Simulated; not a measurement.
# BNH (doublet): one geometry, many settings at distance B1–H3 = 2.177 Å

Aim: run BNH (doublet) at one geometry under a spread of methods and options, and see what each costs and gives.

Program: an electronic-structure code, Gaussian basis. Level of theory: the settings change from run to run. These are calculated values, not measurements.

18 further runs of the same task are left out: 11 that didn't finish, 7 set aside as unsound or not needed. Runs told in other sessions of the task aren't counted.

### Step 1. The system

The geometry derives from a PBE0/def2-TZVP stationary point (not a proven minimum). One bond is set to the value named and the two fragments are kept rigid.

3 atoms, charge 0, spin multiplicity 2.

Atoms are counted from 1 here; the program's logs count them from 0.

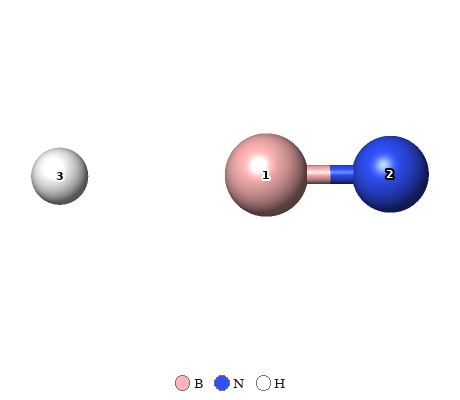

The structure; boron pink, nitrogen blue, hydrogen white; atoms are numbered from 1 in the order of the file.

### Step 2. BCCD(T)/6-31G

File in.yaml:

```yaml
crystal:
  periodic: [false, false, false]
  atoms:
    - {symbol: B, position_ang: [0.000000, 0.000000, -0.290446]}
    - {symbol: N, position_ang: [0.000000, 0.000000, -1.596108]}
    - {symbol: H, position_ang: [0.000000, 0.000000, 1.886554]}
basis:
  gaussian: {orbitals: 6-31G}
magnetization: {spin_polarized: false, initial_magnetization: 1}
hamiltonian: {xc: {name: B3LYP}}
correlation: {method: bccd_t, electrons: all}
scf: {lower_state_search: off}
output: {forces: true}
```

Started as:

```bash
dft run in.yaml --threads 1 --pin off --events-out ev --progress --plain --max-ram 2393MiB
```

Standard output (excerpt; [...] marks lines left out):

```text
Functional definition: B3LYP
  name "B3LYP"
  cite "Stephens, Devlin, Chabalowski & Frisch, J. Phys. Chem. 98, 11623 (1994) doi:10.1021/j100096a001"
  cite "Becke, Phys. Rev. A 38, 3098 (1988) doi:10.1103/PhysRevA.38.3098"
  cite "Lee, Yang & Parr, Phys. Rev. B 37, 785 (1988) doi:10.1103/PhysRevB.37.785"
  cite "Vosko, Wilk & Nusair, Can. J. Phys. 58, 1200 (1980) doi:10.1139/p80-159"
[...]
290 factors; integrals over basis functions are off by at most 1.1e-4 eV
[...]
mean field -2175.04330244 eV, -79.9313670674 hartree, gradient 4.9e-7 eV, S^2 0.750000; 0 other end points of the search recorded, 0 dependent functions left out
reference -2161.15217445 eV, -79.4208775294 hartree; 7, 6 occupied and 13, 14 virtual orbitals, 290 factors
second order -4.81692181 eV of doubles, -0.31493156 eV of singles
cycle   1  -5.06617184 eV  change    4.9e-2 eV  update   1.3e-1
[...]
cycle  25  -5.68665173 eV  change   -2.4e-7 eV  update   3.3e-7
perturbative correction -0.25506752 eV, -0.0093735586 hartree
[...]
Total energy: -2167.09389370 eV, -79.6392316845 hartree
Atom 0 at     0.000000     0.000000    -0.290446 Å, force    -0.000000     0.000000     5.608032 eV/Å
Atom 1 at     0.000000     0.000000    -1.596108 Å, force    -0.000000     0.000000    -3.131734 eV/Å
Atom 2 at     0.000000     0.000000     1.886554 Å, force     0.000000     0.000000    -2.476298 eV/Å
Dipole moment:     0.000000    -0.000000     0.438140 e Å
Checks for a lower state left out: starts, cluster_reference, orbital_swaps, neighbouring_geometries, increment
```

Run time: 1.8 s. Hardware: 1 thread of Intel Xeon at 2.80GHz, shared host.

From the report: correlation -5.9417 eV; largest double amplitude 0.30.

### Step 3. MP2 on UHF/6-31G

File in.yaml:

```yaml
crystal:
  periodic: [false, false, false]
  atoms:
    - {symbol: B, position_ang: [0.000000, 0.000000, -0.290446]}
    - {symbol: N, position_ang: [0.000000, 0.000000, -1.596108]}
    - {symbol: H, position_ang: [0.000000, 0.000000, 1.886554]}
basis:
  gaussian: {orbitals: 6-31G, fitting: {mean_field: def2-universal-jkfit}}
magnetization: {spin_polarized: true, initial_magnetization: 1}
correlation: {method: mp2, electrons: valence}
accuracy: high
scf: {lower_state_search: full}
```

The command is unchanged.

Standard output (excerpt; [...] marks lines left out):

```text
Functional definition: HF
  name "HF"
  cite "Fock, Z. Phys. 61, 126 (1930) doi:10.1007/BF01340294"
  parent pbe
[...]
170 factors; integrals over basis functions are off by at most 1.4e-1 eV
[...]
mean field -2162.43774389 eV, -79.4681213350 hartree, gradient 2.2e-8 eV, S^2 1.505560; 23 other end points of the search recorded, 0 dependent functions left out
2 core orbitals not correlated: weight in the atoms' cores, before any rotation towards them, 1.000 or more for the frozen orbitals, at most 0.000 for the correlated occupied ones
reference -2162.43774389 eV, -79.4681213350 hartree; 5, 4 occupied and 13, 14 virtual orbitals, 170 factors
second order -3.46184228 eV of doubles, -0.00000000 eV of singles
Total energy: -2165.89958617 eV, -79.5953416923 hartree
```

Run time: 0.63 s. Hardware: 1 thread of Intel Xeon at 2.80GHz, shared host.

From the report: ⟨S²⟩ of the determinant 1.506 (pure doublet: 0.75). The determinant of MP2 (⟨S²⟩ 1.51) is far from a pure spin state, so its energy mixes those of several spin states; that is harmless only where they are near-degenerate.

### Step 4. MRCISD+Q(7,7)/6-31G

File in.yaml:

```yaml
crystal:
  periodic: [false, false, false]
  atoms:
    - {symbol: B, position_ang: [0.000000, 0.000000, -0.290446]}
    - {symbol: N, position_ang: [0.000000, 0.000000, -1.596108]}
    - {symbol: H, position_ang: [0.000000, 0.000000, 1.886554]}
basis:
  gaussian: {orbitals: 6-31G}
magnetization: {spin_polarized: false, initial_magnetization: 1}
correlation: {method: fic_mrcisd_q, electrons: valence, active_space: {window: {electrons: 7, orbitals: 7}}}
```

Launched as before.

Standard output (excerpt; [...] marks lines left out):

```text
Functional definition: HF
  name "HF"
  cite "Fock, Z. Phys. 61, 126 (1930) doi:10.1007/BF01340294"
  parent pbe
[...]
290 factors; integrals over basis functions are off by at most 1.1e-4 eV
[...]
mean field -2161.50600178 eV, -79.4338804440 hartree, gradient 4.4e-6 eV, S^2 0.750000; 13 other end points of the search recorded, 0 dependent functions left out
reference -2161.50600178 eV, -79.4338804440 hartree; 7, 6 occupied and 13, 14 virtual orbitals, 290 factors
state -2164.79871304 eV, -79.5548853508 hartree
contracted CI cycle   1: correlation 0.00000000 eV, 0.0000000000 hartree, residual 1.12e1 eV
contracted CI cycle   2: correlation -1.99198633 eV, -0.0732041472 hartree, residual 2.58e0 eV
contracted CI cycle   3: correlation -2.11966703 eV, -0.0778963267 hartree, residual 7.76e-1 eV
contracted CI cycle   4: correlation -2.13225817 eV, -0.0783590423 hartree, residual 2.99e-1 eV
contracted CI cycle   5: correlation -2.13396126 eV, -0.0784216299 hartree, residual 1.19e-1 eV
contracted CI cycle   6: correlation -2.13422607 eV, -0.0784313616 hartree, residual 5.12e-2 eV
contracted CI cycle   7: correlation -2.13427324 eV, -0.0784330948 hartree, residual 2.15e-2 eV
contracted CI cycle   8: correlation -2.13428118 eV, -0.0784333866 hartree, residual 8.95e-3 eV
contracted CI cycle   9: correlation -2.13428258 eV, -0.0784334381 hartree, residual 3.26e-3 eV
contracted CI cycle  10: correlation -2.13428277 eV, -0.0784334450 hartree, residual 1.18e-3 eV
state -2164.79871304 eV, -79.5548853508 hartree; corrected -2167.04459051 eV, -79.6374198257 hartree
Total energy: -2167.04459051 eV, -79.6374198257 hartree
```

It took 9 s on 1 thread of Intel Xeon at 2.80GHz, shared host.

From the report: 617 determinants; active occupations 1.98, 1.92, 1.76, 1.00, 0.25, 0.08, 0.02.

### Step 5. CCSD(T) on UHF/6-31G

File in.yaml:

```yaml
crystal:
  periodic: [false, false, false]
  atoms:
    - {symbol: B, position_ang: [0.000000, 0.000000, -0.290446]}
    - {symbol: N, position_ang: [0.000000, 0.000000, -1.596108]}
    - {symbol: H, position_ang: [0.000000, 0.000000, 1.886554]}
basis:
  gaussian: {orbitals: 6-31G}
magnetization: {spin_polarized: true, initial_magnetization: 1}
correlation: {method: ccsd_t, electrons: outside_noble_gas, diis_vectors: 1}
scf: {lower_state_search: full}
```

The command is unchanged.

Standard output (excerpt; [...] marks lines left out):

```text
Functional definition: HF
  name "HF"
  cite "Fock, Z. Phys. 61, 126 (1930) doi:10.1007/BF01340294"
  parent pbe
[...]
290 factors; integrals over basis functions are off by at most 1.1e-4 eV
[...]
mean field -2162.43818072 eV, -79.4681373882 hartree, gradient 3.0e-6 eV, S^2 1.505648; 27 other end points of the search recorded, 0 dependent functions left out
determinant -2162.43818072 eV, -79.4681373882 hartree, with singles and doubles -2166.59912638 eV, -79.6210493209 hartree
determinant -2162.40603136 eV, -79.4669559211 hartree, with singles and doubles -2166.41098553 eV, -79.6141352721 hartree
determinant -2162.00109543 eV, -79.4520748001 hartree, with singles and doubles -2166.20927754 eV, -79.6067226401 hartree
determinant -2161.22933599 eV, -79.4237131639 hartree, with singles and doubles -2164.80170726 eV, -79.5549953864 hartree
[...]
determinant -2162.00109543 eV, -79.4520748001 hartree, with singles and doubles -2166.32741808 eV, -79.6110642249 hartree
determinant -2160.52268073 eV, -79.3977440620 hartree, with singles and doubles -2166.35009378 eV, -79.6118975414 hartree
determinant -2161.55433304 eV, -79.4356565852 hartree, with singles and doubles -2166.80648564 eV, -79.6286696330 hartree
2 core orbitals not correlated: weight in the atoms' cores, before any rotation towards them, 1.000 or more for the frozen orbitals, at most 0.000 for the correlated occupied ones
reference -2162.43818072 eV, -79.4681373882 hartree; 5, 4 occupied and 13, 14 virtual orbitals, 290 factors
second order -3.46177835 eV of doubles, -0.00000000 eV of singles
cycle   1  -4.33453307 eV  change   -1.0e-6 eV  update   4.3e-6
perturbative correction -0.20318293 eV, -0.0074668350 hartree
WARN: the results are in doubt because among natural orbitals full CI differs from the method by -0.084 eV
Total energy: -2166.97589673 eV, -79.6348953757 hartree
In doubt: among natural orbitals full CI differs from the method by -0.084 eV
```

Wall time 2.2 s (1 thread of Intel Xeon at 2.80GHz, shared host).

From the report: ⟨S²⟩ of the determinant 1.506 (pure doublet: 0.75); correlation -4.5377 eV; T1 0.081; largest double amplitude 0.24. The determinant of CCSD(T) (⟨S²⟩ 1.51) is far from a pure spin state, so its energy mixes those of several spin states; high orders of coupled cluster remove much of that, low ones don't. The program marks this result as in doubt; its last lines say why.

### Step 6. CASCI(5,5)/6-31G*

File in.yaml:

```yaml
crystal:
  periodic: [false, false, false]
  atoms:
    - {symbol: B, position_ang: [0.000000, 0.000000, -0.290446]}
    - {symbol: N, position_ang: [0.000000, 0.000000, -1.596108]}
    - {symbol: H, position_ang: [0.000000, 0.000000, 1.886554]}
basis:
  gaussian: {orbitals: "6-31G*"}
magnetization: {spin_polarized: false, initial_magnetization: 1}
hamiltonian: {pseudopotentials: {relativity: scalar}}
correlation: {active_space: {window: {electrons: 5, orbitals: 5}, fixed_orbitals: true}}
output: {forces: true}
```

The command is unchanged.

Standard output (excerpt; [...] marks lines left out):

```text
Functional definition: HF
  name "HF"
  cite "Fock, Z. Phys. 61, 126 (1930) doi:10.1007/BF01340294"
  parent pbe
[...]
311 factors; integrals over basis functions are off by at most 7.3e-4 eV
[...]
mean field -2163.40901435 eV, -79.5038148659 hartree, gradient 2.3e-6 eV, S^2 0.750000; 14 other end points of the search recorded, 0 dependent functions left out
reference -2163.40901435 eV, -79.5038148659 hartree; 7, 6 occupied and 25, 26 virtual orbitals, 311 factors
state -2164.79536930 eV, -79.5547624707 hartree
[...]
Total energy: -2164.79536930 eV, -79.5547624707 hartree
Relativity: scalar
Atom 0 at     0.000000     0.000000    -0.290446 Å, force     0.000000     0.000000     1.117881 eV/Å
Atom 1 at     0.000000     0.000000    -1.596108 Å, force    -0.000000     0.000000     1.195329 eV/Å
Atom 2 at     0.000000     0.000000     1.886554 Å, force     0.000000    -0.000000    -2.313210 eV/Å
Dipole moment:    -0.000000     0.000000     0.653698 e Å
```

Wall time 0.78 s (1 thread of Intel Xeon at 2.80GHz, shared host).

From the report: 28 determinants; active occupations 1.96, 1.83, 1.00, 0.17, 0.04.

(Part 1 of 2 ends here.)
